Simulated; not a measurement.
# Ti: a line through a two-coordinate scan, part 2 of 2

One line of a two-coordinate grid on Ti (P6/mmm, No. 191; 3 atoms in the cell): lattice constant a (and b) is varied, at lattice constant c = 3.000 Å.

DFT PBEsol, scalar-relativistic, plane waves, PAW. Earlier steps stand in the parts before.

## 8. Grid point (4.515 Å, 3.000 Å)

Contents of input.yaml:

```yaml
crystal:
  lattice:
    - [4.5149169756, 0.0, 0.0]
    - [-2.2574584878, 3.9100327969, 0.0]
    - [0.0, 0.0, 2.9998]
  atoms:
    - { symbol: Ti, position: [0.0, 0.0, 0.0] }
    - { symbol: Ti, position: [0.3333333333, 0.6666666667, 0.5] }
    - { symbol: Ti, position: [0.6666666667, 0.3333333333, 0.5] }
basis:
  ecutwfc: 520.0
kpoints:
  mp_grid: { grid: [12, 12, 14] }
hamiltonian:
  xc: pbesol
  pseudopotentials: { kind: paw, paw: { folder: soft_1 } }
scf:
  occupations: { method: gaussian, width: 0.15 }
output:
  forces: true
  stress: true
  eigenvalues: true
```

Command:

```console
dft run input.yaml --threads 2 --pin off --max-ram 4096MiB --backend cpu --events-out ev --progress --plain --runs-dir out
```

The program printed, shortened:

```text
[...]
SCF converged after 8 iterations
Free energy (F): -7421.584315 eV
[...]
E sigma→0 (E₀):  -7421.566775 eV
Entropy (-TS):   -0.035080 eV (-11.693 meV/atom)
Fermi energy:    12.838423 eV
[...]
--- Forces (eV/Å), atoms counted from 1 ---
  atom   1  Ti    -0.00000000     0.00000000     0.00000000
  atom   2  Ti     0.00000000     0.00000000     0.00000000
  atom   3  Ti    -0.00000000    -0.00000000     0.00000000
[...]
--- Stress (GPa, compression-positive) ---
       -3.585177       0.000000       0.000000
        0.000000      -3.585177       0.000000
        0.000000       0.000000     -14.850319
  P = ⅓ Tr σ = -7.3402 GPa (-73.402 kbar)
--- Band table (eV; the first three rows and the last of 152) ---
  k-point 0: bands = ["-43.9049", "-43.5918", "-43.3933", "-20.3271", "-20.3271", "-20.2002", "-20.2002", "-20.0331", "-19.7821", "-19.6755", "-19.5504", "-19.5504", "6.7872", "10.8665", "12.2034", "12.2034", "12.3176", "12.3176", "13.1654", "13.8433", "14.1277", "14.1277"]
[...]
```

It took 4.5 s on 2 threads of Intel Xeon 6975P-C (Granite Rapids), shared host; peak memory 0.52 GiB.

That is 59 meV/atom from the zero.

## 9. The run at (4.542 Å, 3.000 Å)

Edit input.yaml of step 8 so:

```diff
@@ -2,4 +2,4 @@
   lattice:
-    - [4.5149169756, 0.0, 0.0]
-    - [-2.2574584878, 3.9100327969, 0.0]
+    - [4.542, 0.0, 0.0]
+    - [-2.271, 3.933487384, 0.0]
     - [0.0, 0.0, 2.9998]
```

Command:

```console
dft run input.yaml --threads 2 --pin off --max-ram 4096MiB --backend cpu --events-out ev --progress --plain --runs-dir out
```

The program printed, shortened:

```text
Warning: <dir> the record states the generating functional pbe (its physics header spells it `PBE`), which answers neither for hamiltonian.xc's functional nor for the pbesol family's — results may be inconsistent (PPs are generated against a specific XC)
Warning: RAYON_NUM_THREADS=2 ignored (pool sized by the plan → 2); use --threads N
[...]
[... 3 set-up lines as earlier in the session ...]
[...]
Crystal: 3 atoms, lattice volume = 53.594 Å³
Basis set: ecut = 520 eV, 1433 PW (Γ), exchange–correlation on 72×72×48 points (8 copies of the dense FFT grid, shifted against one another)
Bands: 22, of which v1, the nominal top of the filled ones, is band 18 counted from 1 (17 counted from 0)
[... 1 set-up line as earlier in the session ...]
Space group: P6/mmm (ITA 191), of the structure as read, at distance tolerance 3.8e-5 Å
k-points: 152 of 2016
[...]
SCF iter   1: F=—  HF=-7422.376056 eV  |F-HF|=—  |Δ(HF+E_count)|=         —  Δρ=6.68e-2  dr2=2.86e0  ethr=3.10e-3  ⟨swp⟩=3.0  Hψ=11326  notcnv=0
[...]
SCF iter   8: F=-7421.567196 eV  HF=-7421.567197 eV  |F-HF|=6.86e-8  |Δ(HF+E_count)|=   1.25e-7  Δρ=8.74e-6  dr2=7.24e-8  ethr=2.78e-10  ⟨swp⟩=3.2  Hψ=11362  notcnv=0
the search or the solves at the SCF's close seem to have found levels that the self-consistency loop had missed (the run counts 1). By its estimate they hold under 1e-12 electrons; where the run keeps them, the occupations were computed again with them
[...]
SCF converged after 8 iterations
Free energy (F): -7421.567196 eV
[...]
E sigma→0 (E₀):  -7421.549464 eV
Entropy (-TS):   -0.035464 eV (-11.821 meV/atom)
Fermi energy:    12.653111 eV
[...]
--- Forces (eV/Å), atoms counted from 1 ---
  atom   1  Ti     0.00000000    -0.00000000     0.00000000
  atom   2  Ti     0.00000000     0.00000000     0.00000000
  atom   3  Ti     0.00000000    -0.00000000     0.00000000
[...]
--- Stress (GPa, compression-positive) ---
       -5.010940      -0.000000       0.000000
       -0.000000      -5.010940       0.000000
        0.000000       0.000000     -15.240791
  P = ⅓ Tr σ = -8.4209 GPa (-84.209 kbar)
--- Band table (eV; the first three rows and the last of 152) ---
[... band rows left out ...]
[...]
```

It took 4 s on 2 threads of Intel Xeon 6975P-C (Granite Rapids), shared host; peak memory 0.53 GiB.

On the map this point reads 65 meV/atom.

## 10. Point (4.569 Å, 3.000 Å)

Edit input.yaml of step 9 so:

```diff
@@ -2,4 +2,4 @@
   lattice:
-    - [4.542, 0.0, 0.0]
-    - [-2.271, 3.933487384, 0.0]
+    - [4.5691, 0.0, 0.0]
+    - [-2.28455, 3.9569566724, 0.0]
     - [0.0, 0.0, 2.9998]
```

Command:

```console
dft run input.yaml --threads 2 --pin off --max-ram 4096MiB --backend cpu --events-out ev --progress --plain --runs-dir out
```

The program printed, shortened:

```text
[...]
SCF converged after 8 iterations
Free energy (F): -7421.544379 eV
[...]
E sigma→0 (E₀):  -7421.526484 eV
Entropy (-TS):   -0.035791 eV (-11.930 meV/atom)
Fermi energy:    12.470381 eV
[...]
--- Forces (eV/Å), atoms counted from 1 ---
  atom   1  Ti     0.00000000     0.00000000     0.00000000
  atom   2  Ti    -0.00000000    -0.00000000     0.00000000
  atom   3  Ti     0.00000000     0.00000000     0.00000000
[...]
--- Stress (GPa, compression-positive) ---
       -6.375572       0.000000       0.000000
        0.000000      -6.375572       0.000000
        0.000000       0.000000     -15.590719
  P = ⅓ Tr σ = -9.4473 GPa (-94.473 kbar)
--- Band table (eV; the first three rows and the last of 152) ---
  k-point 0: bands = ["-44.3089", "-44.0009", "-43.8256", "-20.7225", "-20.7225", "-20.5780", "-20.5780", "-20.4306", "-20.1995", "-20.1035", "-19.9907", "-19.9907", "6.4754", "10.5848", "11.8277", "11.8277", "11.9429", "11.9429", "12.7260", "13.3959", "13.7225", "13.7225"]
[...]
```

Run time: 4 s. Hardware: 2 threads of Intel Xeon 6975P-C (Granite Rapids), shared host; peak memory 0.53 GiB.

Energy on the map's scale: 73 meV/atom.

## 11. The run at (4.623 Å, 3.000 Å)

Edit input.yaml of step 10 so:

```diff
@@ -2,4 +2,4 @@
   lattice:
-    - [4.5691, 0.0, 0.0]
-    - [-2.28455, 3.9569566724, 0.0]
+    - [4.6233, 0.0, 0.0]
+    - [-2.31165, 4.0038952493, 0.0]
     - [0.0, 0.0, 2.9998]
```

Command:

```console
dft run input.yaml --threads 2 --pin off --max-ram 4096MiB --backend cpu --events-out ev --progress --plain --runs-dir out
```

The program printed, shortened:

```text
[...]
SCF converged after 8 iterations
Free energy (F): -7421.482398 eV
[...]
E sigma→0 (E₀):  -7421.464267 eV
Entropy (-TS):   -0.036262 eV (-12.087 meV/atom)
Fermi energy:    12.112865 eV
[...]
--- Forces (eV/Å), atoms counted from 1 ---
  atom   1  Ti     0.00000000    -0.00000000     0.00000000
  atom   2  Ti    -0.00000000     0.00000000     0.00000000
  atom   3  Ti    -0.00000000    -0.00000000     0.00000000
[...]
--- Stress (GPa, compression-positive) ---
       -8.924176      -0.000000      -0.000000
       -0.000000      -8.924176      -0.000000
       -0.000000      -0.000000     -16.180235
  P = ⅓ Tr σ = -11.3429 GPa (-113.429 kbar)
--- Band table (eV; the first three rows and the last of 152) ---
  k-point 0: bands = ["-44.7014", "-44.3988", "-44.2442", "-21.1067", "-21.1067", "-20.9475", "-20.9475", "-20.8172", "-20.6042", "-20.5178", "-20.4167", "-20.4167", "6.1770", "10.3079", "11.4652", "11.4652", "11.5810", "11.5810", "12.3004", "12.9632", "13.3298", "13.3298"]
[...]
```

Wall time 4.1 s (2 threads of Intel Xeon 6975P-C (Granite Rapids), shared host); peak memory 0.53 GiB.

On the map this point reads 93 meV/atom.

## 12. Grid point (4.650 Å, 3.000 Å)

Edit input.yaml of step 11 so:

```diff
@@ -2,4 +2,4 @@
   lattice:
-    - [4.6233, 0.0, 0.0]
-    - [-2.31165, 4.0038952493, 0.0]
+    - [4.6504, 0.0, 0.0]
+    - [-2.3252, 4.0273645378, 0.0]
     - [0.0, 0.0, 2.9998]
```

Command:

```console
dft run input.yaml --threads 2 --pin off --max-ram 4096MiB --backend cpu --events-out ev --progress --plain --runs-dir out
```

The program printed, shortened:

```text
Warning: <dir> the record states the generating functional pbe (its physics header spells it `PBE`), which answers neither for hamiltonian.xc's functional nor for the pbesol family's — results may be inconsistent (PPs are generated against a specific XC)
Warning: RAYON_NUM_THREADS=2 ignored (pool sized by the plan → 2); use --threads N
[...]
[... 3 set-up lines as earlier in the session ...]
[...]
Crystal: 3 atoms, lattice volume = 56.183 Å³
Basis set: ecut = 520 eV, 1505 PW (Γ), exchange–correlation on 72×72×48 points (8 copies of the dense FFT grid, shifted against one another)
Bands: 22, of which v1, the nominal top of the filled ones, is band 18 counted from 1 (17 counted from 0)
[... 2 set-up lines as earlier in the session ...]
k-points: 152 of 2016
[...]
SCF iter   1: F=—  HF=-7422.265150 eV  |F-HF|=—  |Δ(HF+E_count)|=         —  Δρ=6.57e-2  dr2=2.87e0  ethr=3.10e-3  ⟨swp⟩=3.0  Hψ=11291  notcnv=0
[...]
SCF iter   8: F=-7421.443590 eV  HF=-7421.443590 eV  |F-HF|=3.91e-8  |Δ(HF+E_count)|=   9.30e-8  Δρ=6.62e-6  dr2=4.16e-8  ethr=2.78e-10  ⟨swp⟩=3.2  Hψ=11127  notcnv=0
the search or the solves at the SCF's close seem to have found levels that the self-consistency loop had missed (the run counts 2). By its estimate they hold under 1e-12 electrons; where the run keeps them, the occupations were computed again with them
[...]
SCF converged after 8 iterations
Free energy (F): -7421.443590 eV
[...]
E sigma→0 (E₀):  -7421.425386 eV
Entropy (-TS):   -0.036409 eV (-12.136 meV/atom)
Fermi energy:    11.938009 eV
[...]
--- Forces (eV/Å), atoms counted from 1 ---
  atom   1  Ti    -0.00000000    -0.00000000     0.00000000
  atom   2  Ti     0.00000000     0.00000000     0.00000000
  atom   3  Ti    -0.00000000    -0.00000000     0.00000000
[...]
--- Stress (GPa, compression-positive) ---
      -10.110922      -0.000000      -0.000000
       -0.000000     -10.110922      -0.000000
       -0.000000      -0.000000     -16.425296
  P = ⅓ Tr σ = -12.2157 GPa (-122.157 kbar)
--- Band table (eV; the first three rows and the last of 152) ---
[... band rows left out ...]
[...]
```

Wall time 4.2 s (2 threads of Intel Xeon 6975P-C (Granite Rapids), shared host); peak memory 0.53 GiB.

On the map this point reads 106 meV/atom.

## 13. The line in numbers

What follows sums up all 2 parts.

```
lattice constant a (and b) (Å)  step  energy (meV/atom)  slope (meV/atom per Å)  pressure (GPa)
                         4.380     3                 61                    −214            −1.0
                         4.407     4                 57                    −132            −2.4
                         4.434     5                 54                     −52            −3.7
                         4.461     6                 54                      26            −5.0
                         4.488     7                 56                     102            −6.2
                         4.515     8                 59                     175            −7.3
                         4.542     9                 65                     246            −8.4
                         4.569    10                 73                     315            −9.4
                         4.596     –                 82                     382           −10.4
                         4.623    11                 93                     446           −11.3
                         4.650    12                106                     508           −12.2
```

Energies count from the relaxed crystal. Rows without a step come from runs not printed here or follow by symmetry. Slopes come from the forces (and the stress, where the cell changes), not from differences of energies.

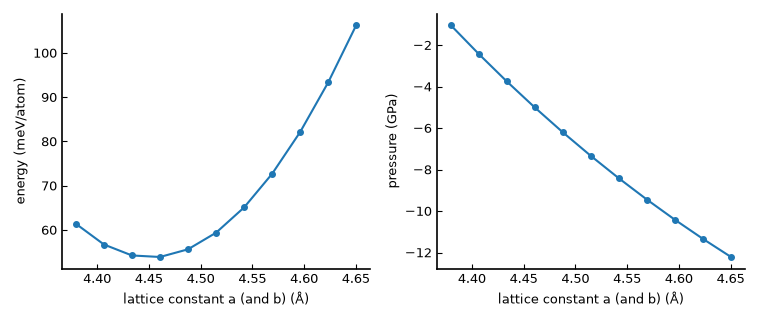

Energy and pressure along the line.

**Reading.** The lowest point computed on the line is at 4.461 Å, 54 meV/atom from the zero. Energies and slopes round the minimum, fitted together, put the minimum at 4.4516 Å, with a curvature of about 2900 meV/atom per Å². The highest point computed, at 4.650 Å, lies 52 meV/atom above the lowest. This is one cut through a surface in two coordinates; the map's lowest point lies off it.
